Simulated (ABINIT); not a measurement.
# K2PtBr6 (Fm-3m): zone-centre phonons, part 2 of 3

Aim: the zone-centre modes of K2PtBr6 (Fm-3m).

ABINIT 10.8.3; DFT LDA, scalar-relativistic, plane waves, JTH PAW pseudopotentials.

So far. Step 3 (Relaxing the cell and atoms): The volume changes by -10.2 % in this run and stands -10.2 % from the first cell. The relaxed cell has a = 9.987 Å (conventional setting).

The database entry behind the starting cell is an old determination (1931), so it need not match the best structure at ambient conditions.

**6. Linear response at Γ**

The derivative of the wavefunctions by k comes first, since the response to a field is built on it; then the field and the displacements that symmetry doesn't supply are solved at q = 0.

It reads the wavefunctions written in step 4.

Contents of dfpt_gamma.abi:

```
ndtset 2

# common to the responses
getwfk_filepath "gso_WFK"
kptopt 2
nqpt 1
qpt 0.0 0.0 0.0
asr 0
chneut 0

# d/dk
rfelfd1 2
rfdir1 1 1 1
iscf1 -3
tolwfr1 1.0d-20

# displacements, field
rfphon2 1
rfatpol2 1 9
rfdir2 1 1 1
rfelfd2 3
getddk2 1
tolvrs2 1.0d-10
prtwf2 0

# basis, mesh and filling
ecut 18.0
pawecutdg 36.0
ngkpt 3 3 3
nshiftk 4
shiftk 
    0.5 0.5 0.5
    0.5 0.0 0.0
    0.0 0.5 0.0
    0.0 0.0 0.5
istwfk *1
occopt 1
nband 35
nstep 100
diemac 9.0
prtebands 0
prtgsr 0

# cell and atoms
acell 13.34533104 13.34533104 13.34533104
rprim 
    0.0 0.7071067812 0.7071067812
    0.7071067812 0.0 0.7071067812
    0.7071067812 0.7071067812 0.0
ntypat 3
znucl 19 78 35
natom 9
typat 1 1 2 3 3 3 3 3 3
xred 
    0.25 0.25 0.25
    0.75 0.75 0.75
    0.0 0.0 0.0
    0.7545075832 0.2454924168 0.2454924168
    0.2454924168 0.7545075832 0.2454924168
    0.2454924168 0.7545075832 0.7545075832
    0.7545075832 0.2454924168 0.7545075832
    0.2454924168 0.2454924168 0.7545075832
    0.7545075832 0.7545075832 0.2454924168
pp_dirpath "./pseudo"
pseudos "K.xml, Pt.xml, Br.xml"
```

Launch:

```console
OMP_NUM_THREADS=1 mpirun -n 16 abinit dfpt_gamma.abi > dfpt_gamma.log
```

Numbers of over 12 decimals in the logs are rounded to 6 here.

dfpt_gamma.abo, the main output file:

```text
[banners, grids, parts of the stress and lines that vanish by symmetry left out]
- input  file    -> dfpt_gamma.abi
- output file    -> dfpt_gamma.abo
- root for input  files -> dfpt_gammai
[...]
DATASET    1 : space group Fm -3 m (#225); Bravais cF (face-center cubic)
[...]
nfft =      157464          nkpt =          56
[...]
DATASET    2 : space group Fm -3 m (#225); Bravais cF (face-center cubic)
[...]
nfft =      157464          nkpt =          56
[...]
== DATASET  1 ==================================================================
[...]
cutoff_energies: {ecut:  18.0, pawecutdg:  36.0, }
[...]
Perturbation : derivative vs k along direction   1
[...]
-ETOT  1  -24.303692896874     -2.430E+01 3.431E-02 0.000E+00
 ETOT  2  -24.531378287096     -2.277E-01 7.821E-03 0.000E+00
 ETOT  3  -24.561758115310     -3.038E-02 1.330E-03 0.000E+00
 ETOT  4  -24.568114270475     -6.356E-03 4.996E-04 0.000E+00
 ETOT  5  -24.569688949548     -1.575E-03 1.170E-04 0.000E+00
[...]
At SCF step   40   max residual=  1.00E-20 < tolwfr=  1.00E-20 =>converged.
[...]
Perturbation : derivative vs k along direction   2
[...]
-ETOT  1  -24.303692896541     -2.430E+01 3.431E-02 0.000E+00
[...]
At SCF step   40   max residual=  1.00E-20 < tolwfr=  1.00E-20 =>converged.
[...]
Perturbation : derivative vs k along direction   3
[...]
-ETOT  1  -24.303692896208     -2.430E+01 3.431E-02 0.000E+00
[...]
At SCF step   40   max residual=  1.00E-20 < tolwfr=  1.00E-20 =>converged.
[...]
== DATASET  2 ==================================================================
[...]
cutoff_energies: {ecut:  18.0, pawecutdg:  36.0, }
[...]
Perturbation : displacement of atom   1   along direction   1
[...]
-ETOT  1   3406.4036760411      1.363E+02 3.976E+00 2.189E+07
[...]
At SCF step   25       vres2   =  5.32E-11 < tolvrs=  1.00E-10 =>converged.
[...]
Perturbation : displacement of atom   3   along direction   1
[...]
-ETOT  1   2691.6993194370     -7.051E+02 4.688E+00 2.486E+07
[...]
At SCF step   26       vres2   =  5.30E-12 < tolvrs=  1.00E-10 =>converged.
[...]
Perturbation : displacement of atom   4   along direction   1
[...]
-ETOT  1   989.29839901750     -8.817E+01 1.023E+00 9.239E+06
[...]
At SCF step   27       vres2   =  6.28E-11 < tolvrs=  1.00E-10 =>converged.
[...]
Perturbation : displacement of atom   4   along direction   2
[...]
-ETOT  1   1432.5746147127      3.604E+02 1.221E+00 1.306E+07
[...]
At SCF step   29       vres2   =  4.18E-12 < tolvrs=  1.00E-10 =>converged.
[...]
Perturbation : homogeneous electric field along direction   1
[...]
-ETOT  1  -81.840748189668     -8.184E+01 3.554E+00 7.894E+05
[...]
ETOT 30  -173.62589135543     -1.961E-11 1.346E-12 3.017E-10
 ETOT 31  -173.62589135543     -5.116E-13 4.996E-13 6.049E-11
 At SCF step   31       vres2   =  6.05E-11 < tolvrs=  1.00E-10 =>converged.
[...]
Dielectric tensor, in cartesian coordinates,
[...]
1   11   1   11         4.9044422436        -0.0000000000
   1   11   2   11        -0.0000000000        -0.0000000000
   1   11   3   11        -0.0000000000        -0.0000000000
   2   11   1   11        -0.0000000000        -0.0000000000
   2   11   2   11         4.9044422436        -0.0000000000
   2   11   3   11        -0.0000000000        -0.0000000000
   3   11   1   11        -0.0000000000        -0.0000000000
   3   11   2   11        -0.0000000000        -0.0000000000
   3   11   3   11         4.9044422436        -0.0000000000
  Effective charges, in cartesian coordinates,
[...]
1    1   1   11         1.2724781657         0.0000000000
   2    1   1   11         0.0000000000         0.0000000000
   3    1   1   11        -0.0000000000         0.0000000000
   1    2   1   11         1.2724781657         0.0000000000
   2    2   1   11         0.0000000000         0.0000000000
[...]
Effective charges, in cartesian coordinates,
[...]
2   11   1    9        -0.0000000000         0.0000000000
   3   11   1    9        -0.0000000001         0.0000000000
   1   11   2    9         0.0000000000         0.0000000000
   2   11   2    9        -0.0350669717         0.0000000000
   3   11   2    9        -0.0000000001         0.0000000000
   1   11   3    9        -0.0000000000         0.0000000000
   2   11   3    9        -0.0000000000         0.0000000000
   3   11   3    9        -1.5202476057         0.0000000000
  Warning: The rigid-atom proper piezoelectric tensor
[...]
Phonon wavevector (reduced coordinates) :  0.00000  0.00000  0.00000
 Phonon energies in Hartree :
[...]
Phonon frequencies in cm-1    :
- -3.520205E+01 -3.520205E+01 -3.520205E+01  5.537407E+00  5.537407E+00
-  5.537407E+00  6.340983E+01  6.340983E+01  6.340983E+01  6.491675E+01
-  6.491675E+01  6.491675E+01  7.574948E+01  7.574948E+01  7.574948E+01
-  9.934966E+01  9.934966E+01  9.934966E+01  1.129881E+02  1.129881E+02
-  1.129881E+02  1.966495E+02  1.966495E+02  2.220159E+02  2.498602E+02
-  2.498602E+02  2.498602E+02
  Phonon at Gamma, with non-analyticity in the
[...]
Phonon energies in Hartree :
[...]
Phonon frequencies in cm-1    :
- -3.520205E+01 -3.520205E+01 -3.520205E+01  5.537407E+00  5.537407E+00
-  5.542803E+00  6.340983E+01  6.340983E+01  6.491675E+01  6.491675E+01
-  6.491675E+01  7.574948E+01  7.574948E+01  7.574948E+01  8.842635E+01
-  9.934966E+01  9.934966E+01  9.934966E+01  1.129881E+02  1.129881E+02
-  1.137411E+02  1.966495E+02  1.966495E+02  2.220159E+02  2.498602E+02
-  2.498602E+02  2.534115E+02
  Phonon at Gamma, with non-analyticity in the
[...]
Phonon energies in Hartree :
[...]
Phonon frequencies in cm-1    :
- -3.520205E+01 -3.520205E+01 -3.520205E+01  5.537407E+00  5.537407E+00
-  5.542803E+00  6.340983E+01  6.340983E+01  6.491675E+01  6.491675E+01
-  6.491675E+01  7.574948E+01  7.574948E+01  7.574948E+01  8.842635E+01
-  9.934966E+01  9.934966E+01  9.934966E+01  1.129881E+02  1.129881E+02
-  1.137411E+02  1.966495E+02  1.966495E+02  2.220159E+02  2.498602E+02
-  2.498602E+02  2.534115E+02
  Phonon at Gamma, with non-analyticity in the
[...]
Phonon energies in Hartree :
[...]
Phonon frequencies in cm-1    :
- -3.520205E+01 -3.520205E+01 -3.520205E+01  5.537407E+00  5.537407E+00
-  5.542802E+00  6.340983E+01  6.340983E+01  6.491675E+01  6.491675E+01
-  6.491675E+01  7.574948E+01  7.574948E+01  7.574948E+01  8.842635E+01
-  9.934966E+01  9.934966E+01  9.934966E+01  1.129881E+02  1.129881E+02
-  1.137411E+02  1.966495E+02  1.966495E+02  2.220159E+02  2.498602E+02
-  2.498602E+02  2.534115E+02
[...]
fcart2     0.0000000000E+00  0.0000000000E+00  0.0000000000E+00
           strten2     0.0000000000E+00  0.0000000000E+00  0.0000000000E+00
================================================================================
```

The job ended after 17 min (16 MPI ranks of Arm Neoverse V2, shared host).

Read from the output:

- miss of the charge sum rule: 0.01233 e
- largest acoustic frequency at the zone centre before the sum rule: 5.54 cm⁻¹
- highest optical zone-centre mode (no LO-TO term): 249.9 cm⁻¹
- lowest optical zone-centre mode: -35.2 cm⁻¹
- mean high-frequency dielectric constant: 4.904
- largest Born charge in size (third of the trace): 1.272 e

Born charge (rows field, columns displacement), before the sum rule (e), principal values of the symmetric part by kind of site:

```tsv
atom	atoms with these values	low	middle	high	mean
K1	2	1.27	1.27	1.27	1.27
Pt3	1	0.65	0.65	0.65	0.65
Br4	6	-1.52	-0.04	-0.04	-0.53
```

In full for Pt3:

```
0.65 0.00 0.00
0.00 0.65 0.00
0.00 0.00 0.65
```

High-frequency dielectric tensor:

```
4.90 0.00 0.00
0.00 4.90 0.00
0.00 0.00 4.90
```

The acoustic modes at Γ come out as far as 5.5 cm⁻¹ from zero, where they should vanish, a small numerical error; the Born charges miss their sum rule by 0.012 e, which is good. The lowest optical mode is imaginary, 35i cm⁻¹, an instability at this level and on this k mesh.

**7. Zone-centre analysis**

anaddb reads the merged derivatives, imposes the acoustic sum rule and charge neutrality, and adds the LO-TO term along chosen directions.

Contents of anaddb.abi:

```
ddb_filepath "gamma_DDB"
output_file "anaddb.abo"
outdata_prefix "anaddb"
asr 1
chneut 1
enunit 2
eivec 1
nph1l 1
qph1l 0.0 0.0 0.0 1.0
dieflag 2
nph2l 3
qph2l 
    1.0 0.0 0.0 0.0
    0.0 0.0 1.0 0.0
    1.0 1.0 1.0 0.0
```

Contents of mrgddb.in:

```
gamma_DDB
merged
1
dfpt_gammao_DS2_DDB
```

Launch:

```console
mrgddb < mrgddb.in > mrgddb.log
OMP_NUM_THREADS=1 anaddb anaddb.abi > anaddb.log
```

anaddb.abo, the main output file:

```text
[banners, grids, parts of the stress and lines that vanish by symmetry left out]
-outvars_anaddb: echo values of input variables ----------------------

 Flags :
[...]
Dielectric Tensor and Effective Charges
[...]
Effective charge tensors after
[...]
Phonon wavevector (reduced coordinates) :  0.00000  0.00000  0.00000
 Phonon energies in Hartree :
[...]
Phonon energies in meV     :
- -4.361534E+00 -4.361534E+00 -4.361534E+00  0.000000E+00  0.000000E+00
-  0.000000E+00  7.753370E+00  7.753370E+00  7.753370E+00  7.939539E+00
-  7.939539E+00  7.939539E+00  9.393115E+00  9.393115E+00  9.393115E+00
-  1.231430E+01  1.231430E+01  1.231430E+01  1.400089E+01  1.400089E+01
-  1.400089E+01  2.438410E+01  2.438410E+01  2.752883E+01  3.096978E+01
-  3.096978E+01  3.096978E+01
 Phonon frequencies in cm-1    :
- -3.517815E+01 -3.517815E+01 -3.517815E+01  0.000000E+00  0.000000E+00
-  0.000000E+00  6.253515E+01  6.253515E+01  6.253515E+01  6.403670E+01
-  6.403670E+01  6.403670E+01  7.576058E+01  7.576058E+01  7.576058E+01
-  9.932156E+01  9.932156E+01  9.932156E+01  1.129248E+02  1.129248E+02
-  1.129248E+02  1.966710E+02  1.966710E+02  2.220350E+02  2.497881E+02
-  2.497881E+02  2.497881E+02
 Phonon frequencies in Thz     :
- -1.054614E+00 -1.054614E+00 -1.054614E+00  0.000000E+00  0.000000E+00
-  0.000000E+00  1.874757E+00  1.874757E+00  1.874757E+00  1.919772E+00
-  1.919772E+00  1.919772E+00  2.271245E+00  2.271245E+00  2.271245E+00
-  2.977585E+00  2.977585E+00  2.977585E+00  3.385399E+00  3.385399E+00
[...]
-  7.488459E+00  7.488459E+00
 Phonon energies in Kelvin  :
[...]
-  1.429016E+02  1.429016E+02  1.429016E+02  1.624735E+02  1.624735E+02
-  1.624735E+02  2.829658E+02  2.829658E+02  3.194588E+02  3.593893E+02
-  3.593893E+02  3.593893E+02
[...]
-  1  0.00000000E+00  0.00000000E+00  0.00000000E+00
-     0.00000000E+00  0.00000000E+00  0.00000000E+00
-  2  0.00000000E+00  0.00000000E+00  0.00000000E+00
-     0.00000000E+00  0.00000000E+00  0.00000000E+00
-  3  0.00000000E+00  0.00000000E+00  0.00000000E+00
-     0.00000000E+00  0.00000000E+00  0.00000000E+00
-  4  0.00000000E+00  0.00000000E+00  0.00000000E+00
-     0.00000000E+00  0.00000000E+00  0.00000000E+00
-  5  0.00000000E+00  0.00000000E+00 -1.31010376E-03
-     0.00000000E+00  0.00000000E+00  0.00000000E+00
-  6  0.00000000E+00  0.00000000E+00  0.00000000E+00
-     0.00000000E+00  0.00000000E+00  0.00000000E+00
-  7  0.00000000E+00  0.00000000E+00  1.31010376E-03
-     0.00000000E+00  0.00000000E+00  0.00000000E+00
-  8  0.00000000E+00  1.31010376E-03  0.00000000E+00
-     0.00000000E+00  0.00000000E+00  0.00000000E+00
-  9  0.00000000E+00 -1.31010376E-03  0.00000000E+00
-     0.00000000E+00  0.00000000E+00  0.00000000E+00
[...]
-  1  0.00000000E+00  0.00000000E+00  0.00000000E+00
-     0.00000000E+00  0.00000000E+00  0.00000000E+00
-  2  0.00000000E+00  0.00000000E+00  0.00000000E+00
-     0.00000000E+00  0.00000000E+00  0.00000000E+00
-  3  0.00000000E+00  0.00000000E+00  0.00000000E+00
-     0.00000000E+00  0.00000000E+00  0.00000000E+00
-  4  0.00000000E+00  0.00000000E+00  1.31010376E-03
-     0.00000000E+00  0.00000000E+00  0.00000000E+00
-  5  0.00000000E+00  0.00000000E+00  0.00000000E+00
-     0.00000000E+00  0.00000000E+00  0.00000000E+00
[...]
-  3  0.00000000E+00  0.00000000E+00  0.00000000E+00
-     0.00000000E+00  0.00000000E+00  0.00000000E+00
-  4  0.00000000E+00  0.00000000E+00 -3.15926432E-04
-     0.00000000E+00  0.00000000E+00  0.00000000E+00
-  5  0.00000000E+00  0.00000000E+00  0.00000000E+00
-     0.00000000E+00  0.00000000E+00  0.00000000E+00
-  6  0.00000000E+00  0.00000000E+00  3.15926432E-04
-     0.00000000E+00  0.00000000E+00  0.00000000E+00
-  7  0.00000000E+00  0.00000000E+00  0.00000000E+00
-     0.00000000E+00  0.00000000E+00  0.00000000E+00
-  8 -3.15926432E-04  0.00000000E+00  0.00000000E+00
-     0.00000000E+00  0.00000000E+00  0.00000000E+00
[...]
Phonon at Gamma, with non-analyticity in the
[...]
Phonon energies in Hartree :
[...]
Phonon energies in meV     :
- -4.361534E+00 -4.361534E+00 -4.361534E+00  0.000000E+00  0.000000E+00
-  0.000000E+00  7.753370E+00  7.753370E+00  7.939539E+00  7.939539E+00
-  7.939539E+00  9.393115E+00  9.393115E+00  9.393115E+00  1.088183E+01
-  1.231430E+01  1.231430E+01  1.231430E+01  1.400089E+01  1.400089E+01
[...]
-  3.096978E+01  3.141102E+01
 Phonon frequencies in cm-1    :
[...]
-  2.497881E+02  2.533469E+02
 Phonon frequencies in Thz     :
[...]
-  7.488459E+00  7.595150E+00
 Phonon energies in Kelvin  :
[...]
-  3.593893E+02  3.645097E+02
[...]
Phonon at Gamma, with non-analyticity in the
[...]
Phonon energies in Hartree :
[...]
Phonon energies in meV     :
[...]
Phonon frequencies in cm-1    :
[...]
Phonon frequencies in Thz     :
[...]
Phonon energies in Kelvin  :
[...]
Phonon at Gamma, with non-analyticity in the
[...]
Phonon energies in Hartree :
[...]
Phonon energies in meV     :
[...]
Phonon frequencies in cm-1    :
[...]
Phonon frequencies in Thz     :
[...]
-  7.488459E+00  7.595150E+00
 Phonon energies in Kelvin  :
[...]
-  1.429016E+02  1.429016E+02  1.429016E+02  1.624735E+02  1.624735E+02
-  1.635543E+02  2.829658E+02  2.829658E+02  3.194588E+02  3.593893E+02
-  3.593893E+02  3.645097E+02
[...]
-  8 -5.69825329E-05  3.50000674E-05  4.08314115E-04
-     0.00000000E+00  0.00000000E+00  0.00000000E+00
-  9 -5.69825329E-05  3.50000674E-05  4.08314115E-04
-     0.00000000E+00  0.00000000E+00  0.00000000E+00
[...]
;  9 -3.95812169E-05 -3.95812169E-05 -7.69875361E-04
;     0.00000000E+00  0.00000000E+00  0.00000000E+00
-
```

It took 0.52 s on 1 thread.

Numbers from this step:

```yaml
highest_optical_zone_centre_mode_no_lo_to_term: 249.8 cm⁻¹
lowest_optical_zone_centre_mode: -35.18 cm⁻¹
highest_mode_moved_by_the_lo_to_term: 253.3 cm⁻¹
```

No LO-TO term; unit eigenvectors of the mass-weighted matrix, from anaddb's displacements. Modes at Γ, with each element's share of the kinetic energy (negative means imaginary):

```tsv
mode	frequency (cm⁻¹)	K %	Pt %	Br %
1	-35.2	0	0	100
2	-35.2	0	0	100
3	-35.2	0	0	100
4	0.0	10	26	64
5	0.0	10	26	64
6	0.0	10	26	64
7	62.5	88	6	7
8	62.5	88	6	7
9	62.5	88	6	7
10	64.0	94	0	6
11	64.0	94	0	6
12	64.0	94	0	6
13	75.8	0	0	100
14	75.8	0	0	100
15	75.8	0	0	100
16	99.3	6	0	94
17	99.3	6	0	94
18	99.3	6	0	94
19	112.9	2	18	80
20	112.9	2	18	80
21	112.9	2	18	80
22	196.7	0	0	100
23	196.7	0	0	100
24	222.0	0	0	100
25	249.8	0	50	50
26	249.8	0	50	50
27	249.8	0	50	50
```

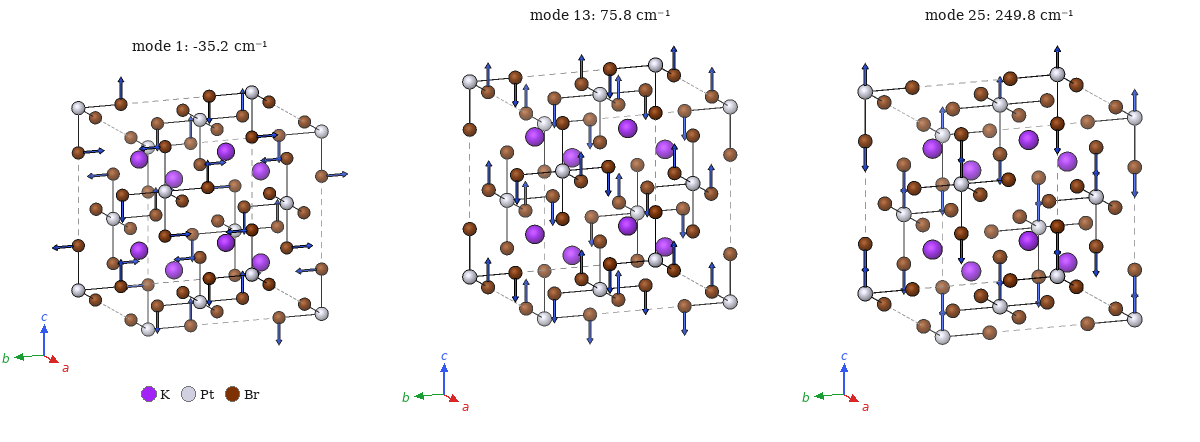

Displacement patterns of modes 1, 13 and 25 at Γ; arrows are exaggerated. Some periodic images of atoms are drawn too.

With imaginary modes the relaxed-ion tensors have no meaning and are not tabulated.

The rule also moves an optical mode by 0.9 cm⁻¹.

(Part 2 of 3 ends here.)

[Host names and launcher messages were left out of these logs when they were recorded.]

[Logs are printed without paths, hosts, clocks, repeated set-up lines and the standing remarks that a program may print on its own settings, such as how far it seeks lower states.]

[Hosts, paths, dates, database ids (printed as entryN), source tags and the programs' standing remarks are cut or masked in the printed files.]
